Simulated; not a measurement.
# ScGa3: phonon spectrum, part 2 of 2

This session takes ScGa3 and sets out to relax the cell, tighten the relaxation for response calculations and test dynamical stability over the zone.

DFT PBE, scalar-relativistic, plane waves, PAW. Earlier steps stand in the parts before.

## (5) Force constants and dispersion

File input.yaml:

```yaml
crystal:
  lattice:
    - [4.1219786013, 0.0, 0.0]
    - [0.0, 4.1219786013, 0.0]
    - [0.0, 0.0, 4.1219786013]
  atoms:
    - { symbol: Sc, position: [0.0, 0.0, 0.0] }
    - { symbol: Ga, position: [0.0, 0.5, 0.5] }
    - { symbol: Ga, position: [0.5, 0.0, 0.5] }
    - { symbol: Ga, position: [0.5, 0.5, 0.0] }
basis:
  ecutwfc: 420
kpoints:
  mp_grid: { grid: [12, 12, 12] }
hamiltonian:
  xc: pbe
scf:
  occupations: { method: fermi_dirac, width: 0.15 }
output:
  eigenvalues: true
phonons:
  method: dfpt
  qmesh: [4, 4, 4]
  temperatures: { t_max: 1000, t_step: 25 }
  qpath:
    path:
      - [[0.0, 0.0, 0.0], [0.0, 0.5, 0.0], [0.5, 0.5, 0.0], [0.0, 0.0, 0.0], [0.5, 0.5, 0.5], [0.0, 0.5, 0.0]]
      - [[0.5, 0.5, 0.5], [0.5, 0.5, 0.0]]
    npoints: 8
```

Started as:

```console
$ dft run input.yaml --threads 4 --pin off --max-ram 10240MiB --backend cpu --events-out ev --progress --plain --runs-dir out
```

What it wrote:

```text
Warning: RAYON_NUM_THREADS=4 ignored (pool sized by the plan → 4); use --threads N
band count auto-derived: 31 (N_el = 50.0; filled up to band 25; 30 by the electrons, moments and atoms)
Engine: dft, x86_64-unknown-linux-gnu
Pseudopotentials: kind: paw
Pseudopotential: Sc, paw, valence charge 11, recommended cutoff 420 eV (normal), Sc.paw
Pseudopotential: Ga, paw, valence charge 13, recommended cutoff 420 eV (normal), Ga.paw
Functional definition: PBE
  parameter kappa = 0.804
  parameter beta = 0.06672455060314922
  exchange = pbe_x(kappa = kappa, mu = beta*pi^2/3)
  correlation = pbe_c(beta = beta)
Crystal: 4 atoms, lattice volume = 70.035 Å³
Basis set: ecut = 420 eV, 1357 PW (Γ), exchange–correlation on 60×60×60 points (8 copies of the dense FFT grid, shifted against one another)
Bands: 31, of which v1, the nominal top of the filled ones, is band 25 counted from 1 (24 counted from 0)
Symmetry: 48 space group operations
k-points: 84 of 1728
Non-local potential: Sc, projectors of the file, l = 0: 3, l = 1: 2, l = 2: 3, l = 3: 1
Non-local potential: Ga, projectors of the file, l = 0: 2, l = 1: 2, l = 2: 3, l = 3: 1
PAW form: soft (Blöchl's): semilocal exchange-correlation on the pseudo side does not see the compensation charge
PAW one-centre angular grid: Sc, 590 points (default); XC on 64 Gauss nodes
PAW one-centre angular grid: Ga, 590 points (default); XC on 64 Gauss nodes
Initial density: superposition of atomic densities (neutral atoms: chi_scale 0, normalization atom), corrected by the library's trained network
Initial wavefunctions: pseudopotential atomic-orbital guess
Functional: x = pbe(κ = 0.804, μ = 0.2195149727645171), c = pbe(β = 0.06672455060314922)
SCF iter   1: F=—  HF=-13486.909373 eV  |F-HF|=—  |Δ(HF+E_count)|=         —  Δρ=2.71e-3  dr2=1.41e-2  ethr=1.77e-3  ⟨swp⟩=5.6  Hψ=10485  notcnv=0
preconditioner: auto → Kerker (q_TF=auto, 2.579 Å⁻¹)  [metal: Δε(μ)=0.013 eV  Ē_g=16.133 eV  σ=0.150 eV  W_gap=0.02  n_scr=18 (ndim 8)  ℏωp=30.7 eV  f_vac=0.000  D(μ)=1.55/eV (n_scr^D=6)]
SCF iter   2: F=—  HF=-13486.907233 eV  |F-HF|=—  |Δ(HF+E_count)|=   2.14e-3  Δρ=1.52e-3  dr2=4.34e-3  ethr=2.83e-5  ⟨swp⟩=1.0  Hψ=3277  notcnv=0
SCF iter   3: F=—  HF=-13486.906280 eV  |F-HF|=—  |Δ(HF+E_count)|=   9.53e-4  Δρ=5.98e-4  dr2=6.77e-4  ethr=8.67e-6  ⟨swp⟩=2.0  Hψ=2959  notcnv=0
SCF iter   4: F=—  HF=-13486.906099 eV  |F-HF|=—  |Δ(HF+E_count)|=   1.81e-4  Δρ=1.44e-4  dr2=1.64e-5  ethr=1.35e-6  ⟨swp⟩=2.0  Hψ=3116  notcnv=0
SCF iter   5: F=—  HF=-13486.906096 eV  |F-HF|=—  |Δ(HF+E_count)|=   2.18e-6  Δρ=1.03e-4  dr2=5.26e-6  ethr=3.28e-8  ⟨swp⟩=2.0  Hψ=4408  notcnv=0
SCF iter   6: F=—  HF=-13486.906094 eV  |F-HF|=—  |Δ(HF+E_count)|=   1.96e-6  Δρ=3.60e-5  dr2=8.35e-7  ethr=1.05e-8  ⟨swp⟩=2.0  Hψ=3893  notcnv=0
SCF iter   7: F=—  HF=-13486.906093 eV  |F-HF|=—  |Δ(HF+E_count)|=   9.23e-7  Δρ=7.25e-6  dr2=4.07e-8  ethr=1.67e-9  ⟨swp⟩=2.0  Hψ=4383  notcnv=0
SCF iter   8: F=—  HF=-13486.906093 eV  |F-HF|=—  |Δ(HF+E_count)|=   8.38e-9  Δρ=1.46e-6  dr2=1.42e-9  ethr=8.14e-11  ⟨swp⟩=3.0  Hψ=5017  notcnv=0
SCF iter   9: F=—  HF=-13486.906093 eV  |F-HF|=—  |Δ(HF+E_count)|=  3.09e-10  Δρ=2.22e-7  dr2=3.50e-11  ethr=2.83e-12  ⟨swp⟩=2.0  Hψ=3024  notcnv=0
SCF iter  10: F=-13486.906093 eV  HF=-13486.906093 eV  |F-HF|=1.82e-12  |Δ(HF+E_count)|=  1.46e-11  Δρ=7.02e-8  dr2=2.80e-12  ethr=1.00e-12  ⟨swp⟩=5.0  Hψ=9971  notcnv=0
SCF 1 converged in 10 iterations: F = -13486.906093 eV  dr2 = 2.80e-12
Initial density: read from a saved state, or passed on in memory by an earlier SCF of this step, an earlier step, the calling program or the single point that the run made first
iter 1 solved again at ethr=6.82e-10 eV; its pass at ethr=3.10e-3 eV (dr2=3.41e-7 eV) is discarded
SCF iter   1: F=—  HF=-13486.906093 eV  |F-HF|=—  |Δ(HF+E_count)|=         —  Δρ=7.60e-8  dr2=2.76e-12  ethr=6.82e-10  ⟨swp⟩=3.4  Hψ=18230  notcnv=0
preconditioner: auto → Kerker (q_TF=auto, 2.579 Å⁻¹)  [metal: Δε(μ)=0.053 eV  Ē_g=16.152 eV  σ=0.150 eV  W_gap=0.09  n_scr=18 (ndim 8)  ℏωp=30.7 eV  f_vac=0.000  D(μ)=1.56/eV (n_scr^D=6)]
SCF iter   2: F=-13486.906093 eV  HF=-13486.906093 eV  |F-HF|=7.28e-12  |Δ(HF+E_count)|=   2.02e-9  Δρ=5.13e-8  dr2=1.64e-12  ethr=1.00e-12  ⟨swp⟩=5.4  Hψ=9419  notcnv=0
SCF 2 converged in 2 iterations: F = -13486.906093 eV  dr2 = 1.64e-12
phonons: the bands overlap, so this run is a metal and interpolates without the dipole-dipole term. If the crystal is really an insulator or semiconductor, its LO-TO splitting is missing
NSCF: frozen V_eff on 84 k-points
NSCF: frozen V_eff on 343 k-points
DFPT response loops at q = (0, 0, 0) (fractional): preconditioner auto → Kerker (q_TF=auto, 2.579 Å⁻¹) (partly filled bands, converged f_vac=0.000); β = 1.00, the filter's whole step (`scf.mixing.beta` (0.50) is not read by the response loops under this deck's `scf.mixing.preconditioner`; to damp them name `kerker` or `kerker_dos`, under which they read `scf.mixing.beta`, and type it under 1.00, their step now; both keys bind the ground state too); Broyden in place of MSR1
NSCF: frozen V_eff on 1176 k-points
DFPT response loops at q = (0, 0, 0.25) (fractional): mixed as the last ones told, above
NSCF: frozen V_eff on 686 k-points
DFPT response loops at q = (0, 0, -0.5) (fractional): mixed as the last ones told, above
NSCF: frozen V_eff on 2016 k-points
DFPT response loops at q = (0, 0.25, 0.25) (fractional): mixed as the last ones told, above
NSCF: frozen V_eff on 1176 k-points
DFPT response loops at q = (0, 0.25, -0.5) (fractional): mixed as the last ones told, above
NSCF: frozen V_eff on 686 k-points
DFPT response loops at q = (0, -0.5, -0.5) (fractional): mixed as the last ones told, above
NSCF: frozen V_eff on 3456 k-points
DFPT response loops at q = (0.25, 0.25, 0.25) (fractional): mixed as the last ones told, above
phonons.qmesh, q = [0.2500, 0.2500, 0.2500]: its response loops start from zero, take more passes and end by a threshold: the memory limit or budget leaves too little room for the subspace of the ground state's own states beside the solves, or none could be made (phonons.method)
NSCF: frozen V_eff on 2016 k-points
DFPT response loops at q = (0.25, 0.25, -0.5) (fractional): mixed as the last ones told, above
NSCF: frozen V_eff on 1176 k-points
DFPT response loops at q = (0.25, -0.5, -0.5) (fractional): mixed as the last ones told, above
NSCF: frozen V_eff on 686 k-points
DFPT response loops at q = (-0.5, -0.5, -0.5) (fractional): mixed as the last ones told, above
SCF converged after 10 iterations
Free energy (F): -13486.906093 eV
Harris-Foulkes:  -13486.906093 eV  (|F-HF|=1.82e-12)
Internal energy: -13486.789528 eV  (E = F + TS)
E sigma→0 (E₀):  -13486.847811 eV
Entropy (-TS):   -0.116565 eV (-29.141 meV/atom)
Fermi energy:    11.623439 eV
--- Per-component energies (eV) ---
  E_band       = -181.931862
  E_kinetic    = 610.691242
  E_local      = -5905.117250  (includes V_loc(G=0)·N_el)
  E_nonlocal   = 1351.440696
  E_hartree    = 2703.651608
  E_xc         = -314.650064
  E_vxc        = -306.959601  (∫ρ·V_xc dr)
  E_paw        = -6915.779485  (= ΣΔE_a)
  E_vpaw       = -1339.289712  (= ΣTr[D̂ρ^β])
  E_aug_tail   = -0.000388  (compensation charges beyond the density's cutoff)
  E_ewald      = -5017.025887
  E_smearing   = -0.116565  (= −TS)
  E_closure    = -0.000000  (closes the sum)
  Σ components = -13486.906093   (vs F -13486.906093, Δ=0.00e0)
--- Band table (eV; the first three rows and the last of 84) ---
  k-point 0: bands = ["-37.7843", "-16.4555", "-16.4555", "-16.4555", "-3.4847", "-3.4620", "-3.4620", "-3.4620", "-3.3346", "-3.3346", "-3.2071", "-3.2071", "-3.2071", "-3.1512", "-3.1512", "-3.0387", "-3.0301", "-3.0301", "-3.0301", "0.7967", "8.4377", "8.4377", "9.6827", "9.6827", "9.6827", "13.2943", "13.2943", "13.2943", "14.6038", "14.9776", "14.9776"]
  k-point 1: bands = ["-37.7843", "-16.4575", "-16.4555", "-16.4555", "-3.4791", "-3.4604", "-3.4557", "-3.4557", "-3.3327", "-3.3294", "-3.2087", "-3.2067", "-3.2067", "-3.1549", "-3.1510", "-3.0422", "-3.0380", "-3.0380", "-3.0301", "0.8601", "7.8470", "8.4906", "9.7053", "9.7053", "10.1648", "13.2389", "13.2389", "13.3010", "14.5037", "14.7793", "15.1038"]
  k-point 2: bands = ["-37.7841", "-16.4629", "-16.4553", "-16.4553", "-3.4629", "-3.4557", "-3.4372", "-3.4372", "-3.3274", "-3.3146", "-3.2130", "-3.2056", "-3.2056", "-3.1662", "-3.1508", "-3.0608", "-3.0608", "-3.0525", "-3.0300", "1.0492", "6.8609", "8.6495", "9.7662", "9.7662", "10.8710", "13.1176", "13.1176", "13.3193", "13.6353", "14.9008", "15.8189"]
  k-point 83: bands = ["-37.7813", "-16.4755", "-16.4755", "-16.4755", "-3.3889", "-3.3889", "-3.3889", "-3.3800", "-3.3119", "-3.3119", "-3.3119", "-3.2048", "-3.2048", "-3.2048", "-3.1668", "-3.1668", "-3.0476", "-3.0476", "-3.0476", "5.9891", "5.9891", "5.9891", "7.2068", "8.5765", "8.5765", "8.5765", "13.8422", "14.0749", "14.0749", "15.1565", "15.1565"]
--- Phonons (Γ-DFPT): 3 representative perturbations + reference (Σ response iterations 9) ---
  ASR residual: 2.327e-3 → 0.000e0 eV/Å²; symmetrization residual: 1.002e-5 eV/Å²
  ASR residual per site (eV/Å²): 2.33e-3 6.16e-5 6.16e-5 6.16e-5
  Γ frequencies (cm⁻¹): 0.00 0.00 0.00 124.21 124.21 124.21 126.61 126.61 126.61 238.14 238.14 238.14
--- Phonons (arbitrary-q DFPT): 10 irreducible q on the 4×4×4 mesh ---
  q = [0.0000, 0.0000, 0.0000] (star 1, of the zone-centre solve; hermiticity 2.98e-6, symmetrization 2.27e-12): -0.00 -0.00 0.00 124.21 124.21 124.21 126.61 126.61 126.61 238.14 238.14 238.14
  q = [0.0000, 0.0000, 0.2500] (star 6, 7 solved perturbations in 3612 linear systems a pass and spin channel, the states on 588 of 1728 k-point pairs; hermiticity 5.12e-6, symmetrization 1.44e-12): 49.39 49.39 87.23 118.38 118.38 123.62 135.85 135.85 136.60 225.84 231.79 231.79
  q = [0.0000, 0.0000, -0.5000] (star 3, 7 solved perturbations in 2107 linear systems a pass and spin channel, the states on 343 of 1728 k-point pairs; hermiticity 1.11e-6, symmetrization 4.61e-12): 91.69 91.69 96.24 96.24 124.13 143.27 149.73 149.73 151.11 195.93 222.36 222.36
  q = [0.0000, 0.2500, 0.2500] (star 12, 7 solved perturbations in 6132 linear systems a pass and spin channel, the states on 1008 of 1728 k-point pairs; hermiticity 2.33e-6, symmetrization 3.78e-13): 62.70 70.62 111.17 113.13 128.98 129.60 131.07 132.42 152.91 217.13 224.26 228.87
  q = [0.0000, 0.2500, -0.5000] (star 12, 12 solved perturbations on 588 of 1728 k-point pairs; hermiticity 4.77e-6, symmetrization 9.64e-14): 81.96 101.41 106.15 114.58 114.91 132.74 143.03 146.74 159.04 209.70 214.30 221.54
  q = [0.0000, -0.5000, -0.5000] (star 3, 7 solved perturbations in 2107 linear systems a pass and spin channel, the states on 343 of 1728 k-point pairs; hermiticity 2.32e-7, symmetrization 2.07e-13): 75.06 112.06 116.58 116.58 116.92 131.77 132.47 132.47 167.86 199.77 219.93 219.93
  q = [0.2500, 0.2500, 0.2500] (star 8, 3 solved perturbations in 3600 linear systems a pass and spin channel, the states on 1728 of 1728 k-point pairs; hermiticity 1.94e-6, symmetrization 3.43e-12): 73.02 73.02 112.34 112.34 126.08 127.41 135.41 135.41 161.58 196.98 232.52 232.52
  q = [0.2500, 0.2500, -0.5000] (star 12, 7 solved perturbations in 6132 linear systems a pass and spin channel, the states on 1008 of 1728 k-point pairs; hermiticity 2.32e-6, symmetrization 2.85e-12): 80.42 85.34 105.37 111.35 115.34 128.01 135.37 143.37 150.98 207.18 222.19 236.84
  q = [0.2500, -0.5000, -0.5000] (star 6, 7 solved perturbations in 3612 linear systems a pass and spin channel, the states on 588 of 1728 k-point pairs; hermiticity 9.91e-7, symmetrization 4.70e-13): 66.94 83.51 110.43 110.43 113.47 124.70 124.70 130.50 146.63 225.29 234.58 234.58
  q = [-0.5000, -0.5000, -0.5000] (star 1, 3 solved perturbations in 735 linear systems a pass and spin channel, the states on 343 of 1728 k-point pairs; hermiticity 1.34e-6, symmetrization 4.62e-12): 50.89 50.89 112.54 112.54 112.54 115.49 115.49 115.49 153.85 247.07 247.07 247.07
  sum rule: each row above includes the acoustic sum rule's correction from the zone centre's row sums; it moved no ω² by more than (3.75 cm⁻¹)²
  mesh force constants: q→R imaginary residual 1.78e-18; ASR residual 2.327e-3 → 0.000e0 eV/Å²; symmetrization residual 7.994e-15 eV/Å²
  interpolated dispersion: 50 rows × 12 modes
  density of states and harmonic sums: on the 16×16×16 q-mesh, interpolated from the force constants of a 4×4×4 supercell (no non-analytic term)
  largest difference from the sums on the solved wave vectors: F 1.38e-2 eV, S 1.77e-5 and C_V 3.98e-6 eV/K
  zero-point energy: 0.106094 eV/cell   skipped modes (ω ≤ 0): 3   left out of the sums: 6.10e-5 of the cell's modes: C_V's classical limit lies that fraction below 3 k_B per atom; for a crystal, a wire or a layer, F and S can be off by more, and a phonons.interpolated_qmesh denser along its periods is the remedy for the sampling
```

Run time: 19 min. Hardware: 4 threads of Intel Xeon 6975P-C (Granite Rapids), shared host; peak memory 6.9 GiB.

Frequencies at the path's corners, from the force constants of the 4×4×4 mesh (cm⁻¹):

```
point                                     frequencies
    X     92 92 96 96 124 143 150 150 151 196 222 222
    M  75 112 117 117 117 132 132 132 168 200 220 220
    R   51 51 112 112 112 116 116 116 154 247 247 247
```

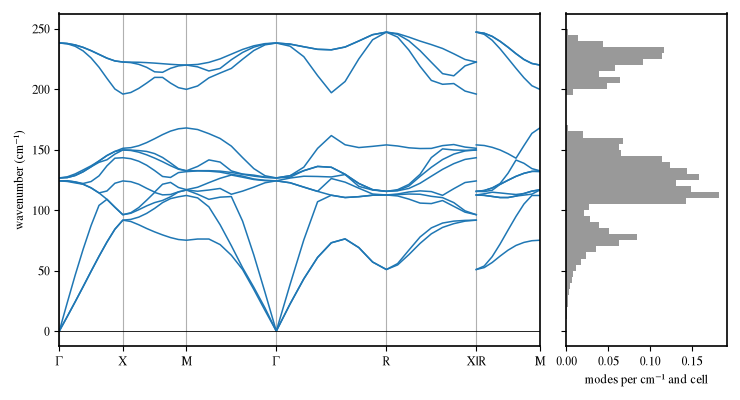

Phonon dispersion and density of states; imaginary frequencies are drawn below zero.

phthermo.tsv, divided by the number of atoms:

```
T (K)  F_vib (meV)  S (k_B)  C_V (k_B)
    0         26.5     0.00       0.00
   25         26.5     0.06       0.21
   50         26.0     0.46       1.04
   75         24.4     1.01       1.70
  100         21.6     1.56       2.12
  125         17.7     2.07       2.38
  150         12.8     2.52       2.54
  175          6.9     2.92       2.65
  200          0.2     3.28       2.73
  225         -7.2     3.60       2.78
  250        -15.3     3.90       2.82
  275        -23.9     4.17       2.85
  300        -33.2     4.41       2.87
  325        -43.0     4.65       2.89
  350        -53.2     4.86       2.91
  375        -63.9     5.06       2.92
  400        -75.0     5.25       2.93
  425        -86.5     5.43       2.94
  450        -98.4     5.60       2.94
  475       -110.6     5.75       2.95
  500       -123.2     5.91       2.95
  525       -136.0     6.05       2.96
  550       -149.2     6.19       2.96
  575       -162.7     6.32       2.96
  600       -176.4     6.45       2.97
  625       -190.5     6.57       2.97
  650       -204.7     6.68       2.97
  675       -219.2     6.80       2.97
  700       -234.0     6.90       2.98
  725       -249.0     7.01       2.98
  750       -264.2     7.11       2.98
  775       -279.6     7.21       2.98
  800       -295.2     7.30       2.98
  825       -311.1     7.39       2.98
  850       -327.1     7.48       2.98
  875       -343.3     7.57       2.98
  900       -359.7     7.65       2.99
  925       -376.3     7.73       2.99
  950       -393.0     7.81       2.99
  975       -409.9     7.89       2.99
 1000       -427.0     7.97       2.99
```

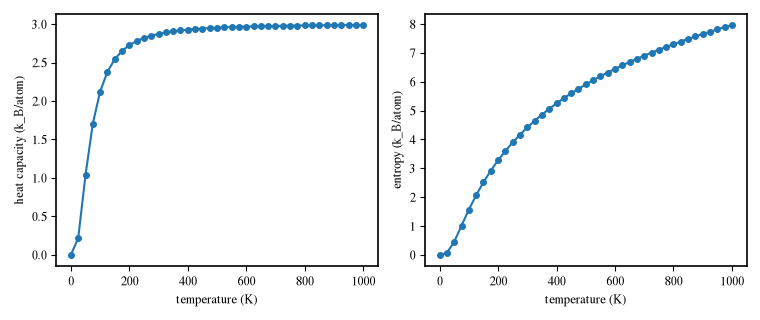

Harmonic heat capacity and entropy; the classical limit of the heat capacity is 3 k_B.

## (6) What came out

This closing draws on all 2 parts. Changes of volume or cell count from the first structure of part 1.

```
                                                               quantity                                                                      value
                                                           relaxed cell  a = 4.122 Å, b = 4.122 Å, c = 4.122 Å, α = 90.00°, β = 90.00°, γ = 90.00°
                                                   space group (0.01 Å)                                                            Pm-3m (No. 221)
                                                                 volume                                                              17.51 Å³/atom
formation energy (elements from runs with the same settings, not shown)                                                              -0.49 eV/atom
                                        highest frequency on the q mesh                                                                   247 cm⁻¹
                                                      zero-point energy                                                              26.5 meV/atom
                                                     S and C_V at 300 K                                                     4.41 and 2.87 k_B/atom
```

The cell grew by 2.0 % in volume on relaxing. PBE usually gives cells somewhat too large. Against the measured lattice constant a of ScGa3, 4.0919 Å (powder; “Type-I superconductivity in ScGa3 and LuGa3 single crystals”, 2012, arxiv:1205.6836), the calculated 4.122 Å is off by +0.7 %. That is the cell relaxed with PBE, without thermal expansion or zero-point motion. On the 4×4×4 q mesh all modes are real. At 300 K the heat capacity has reached 96 % of the Dulong–Petit value, so most modes are already excited. For a metal these values are sensitive to the k mesh.
